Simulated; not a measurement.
# GaP2H+ (doublet): trial inputs and their diagnosis

4 inputs are run for GaP2H+ (doublet) as typed; the log has to tell whether the result can be used and what must change.

Program: an electronic-structure code, Gaussian basis. Level of theory: the settings change from run to run. These are calculated values, not measurements.

23 further runs of the same task are left out: 5 for a known fault of the program, 7 that didn't finish, 11 set aside as unsound or not needed.

## (1) The system

The geometry is a PBE0/def2-TZVP stationary point (not a proven minimum) of the parent state, kept for this charge and spin. No spin-orbit coupling is included. The filled d shell of Ga may be among the frozen orbitals whatever the setting's name suggests; the logs give the count.

4 atoms, charge 1, spin multiplicity 2.

Atoms are counted from 1 here; the program's logs count them from 0.

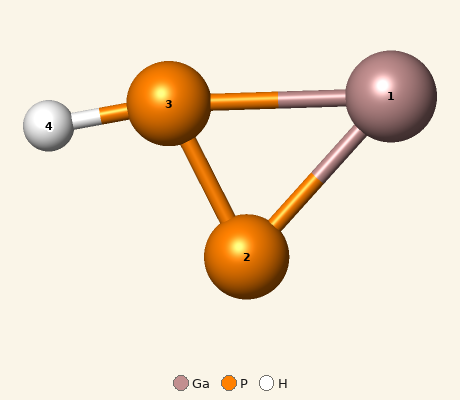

The geometry (gallium pink, phosphorus orange, hydrogen white); atoms are numbered from 1 in the order of the file.

## (2) Input 1

in.yaml

```yaml
crystal:
  periodic: [false, false, false]
  atoms:
    - {symbol: Ga, position_ang: [0.000000, -0.076559, 1.127333]}
    - {symbol: P, position_ang: [0.000000, 1.104224, -1.109985]}
    - {symbol: P, position_ang: [0.000000, -0.894896, -1.338266]}
    - {symbol: H, position_ang: [0.000000, -1.136760, -2.747692]}
basis:
  gaussian: {orbitals: def2-SVPD, point_charges: [{charge: 0.50, position_ang: [4.172, 0.065, 0.659]}]}
total_charge: 1
magnetization: {spin_polarized: false, initial_magnetization: 1}
correlation: {active_space: {ras: {orbitals: [6, 1, 63], electrons: 13, max_holes: 2, max_particles: 2}, fixed_orbitals: true}}
output: {forces: true}
```

Launch:

```
$ dft run in.yaml --threads 1 --pin off --events-out ev --progress --plain --max-ram 2393MiB
```

Standard output:

```text
Functional definition: HF
  name "HF"
  cite "Fock, Z. Phys. 61, 126 (1930) doi:10.1007/BF01340294"
  parent pbe
  exchange = exact_x
  correlation = 0
872 factors; integrals over basis functions are off by at most 1.1e-3 eV
mean field evaluation 1: about -70871.2461 eV, gradient 1.4e1 eV
mean field evaluation 2: about -70871.2548 eV, gradient 1.4e1 eV
mean field evaluation 4: about -70872.3913 eV, gradient 1.9e0 eV
mean field evaluation 8: about -70872.4174 eV, gradient 2.2e-1 eV
mean field evaluation 16: about -70869.5789 eV, gradient 1.4e1 eV
mean field -70872.41935435 eV, -2604.5133722210 hartree, gradient 2.8e-6 eV, S^2 0.750000; 2 other end points of the search recorded, 0 dependent functions left out
reference -70872.41935435 eV, -2604.5133722210 hartree; 31, 30 occupied and 63, 64 virtual orbitals, 872 factors
Error: with vectors over 371266 determinants and the model space of their search the run needs 2.54 GiB of the host's memory, and 2.33 GiB are given
refused for memory
```

Wall time 3.5 s (1 thread of Arm Neoverse V2, shared host).

What is wrong: The program refused it for memory. The method needs more than --max-ram allows. Cure: a smaller space or basis, or more memory.

## (3) Input 2

in.yaml

```yaml
crystal:
  periodic: [false, false, false]
  atoms:
    - {symbol: Ga, position_ang: [0.000000, -0.076559, 1.127333]}
    - {symbol: P, position_ang: [0.000000, 1.104224, -1.109985]}
    - {symbol: P, position_ang: [0.000000, -0.894896, -1.338266]}
    - {symbol: H, position_ang: [0.000000, -1.136760, -2.747692]}
basis:
  gaussian: {orbitals: cc-pVDZ}
total_charge: 1
magnetization: {spin_polarized: false, initial_magnetization: 1}
correlation: {method: fic_mrcisd_q, electrons: outside_noble_gas, active_space: {window: {electrons: 3, orbitals: 3}, states: [{multiplicity: 2, weights: [1, 1]}], root: 2}}
```

The command is unchanged.

Standard output:

```text
Error: the active space averages no state 2, counted from zero
```

Wall time 0.03 s (1 thread of Arm Neoverse V2, shared host).

**Diagnosis.** The run was refused. The root asked for lies beyond the states averaged. Cure: average more states or name a lower root.

## (4) Input 3

in.yaml

```yaml
crystal:
  periodic: [false, false, false]
  atoms:
    - {symbol: Ga, position_ang: [0.000000, -0.076559, 1.127333]}
    - {symbol: P, position_ang: [0.000000, 1.104224, -1.109985]}
    - {symbol: P, position_ang: [0.000000, -0.894896, -1.338266]}
    - {symbol: H, position_ang: [0.000000, -1.136760, -2.747692]}
basis:
  gaussian: {orbitals: cc-pVDZ}
total_charge: 1
magnetization: {spin_polarized: true, initial_magnetization: 2}
hamiltonian: {xc: {name: PBE0}}
correlation: {method: bccd_t, electrons: outside_noble_gas}
scf: {lower_state_search: off}
output: {forces: true}
```

The command is unchanged.

Standard output:

```text
Error: a molecule whose nuclei and cores have a total charge of 62 cannot have a net charge of 1 together with 2 unpaired electrons
```

It took 0.03 s on 1 thread of Arm Neoverse V2, shared host.

Diagnosis: The run was refused. The number of unpaired electrons doesn't fit the electron count. Cure: make charge and initial_magnetization agree.

## (5) Input 4

in.yaml

```yaml
crystal:
  periodic: [false, false, false]
  atoms:
    - {symbol: Ga, position_ang: [0.000000, -0.076559, 1.127333]}
    - {symbol: P, position_ang: [0.000000, 1.104224, -1.109985]}
    - {symbol: P, position_ang: [0.000000, -0.894896, -1.338266]}
    - {symbol: H, position_ang: [0.000000, -1.136760, -2.747692]}
basis:
  gaussian: {orbitals: STO-3G}
total_charge: 1
magnetization: {spin_polarized: false, initial_magnetization: 1}
correlation: {active_space: {window: {electrons: 3, orbitals: 3}, places: [1, 2]}}
```

Same command.

Standard output:

```text
Error: invalid value for `correlation.active_space`: name one of window, places and ras
```

It took 0.03 s on 1 thread of Arm Neoverse V2, shared host.

Diagnosis: The run was refused. The active space is defined twice. Cure: keep one definition.

## (6) Summary

| input | level | ended | cause | time |
| --- | --- | --- | --- | --- |
| 1 | CISD/def2-SVPD | out of memory | the method needs more than --max-ram allows | 3.5 s |
| 2 | MRCISD+Q(3,3)/cc-pVDZ | refused | the root asked for lies beyond the states averaged | 0.03 s |
| 3 | BCCD(T)/cc-pVDZ | refused | the number of unpaired electrons doesn't fit the electron count | 0.03 s |
| 4 | CASSCF(3,3)/STO-3G | refused | the active space is defined twice | 0.03 s |

1 out of memory, 3 refused.
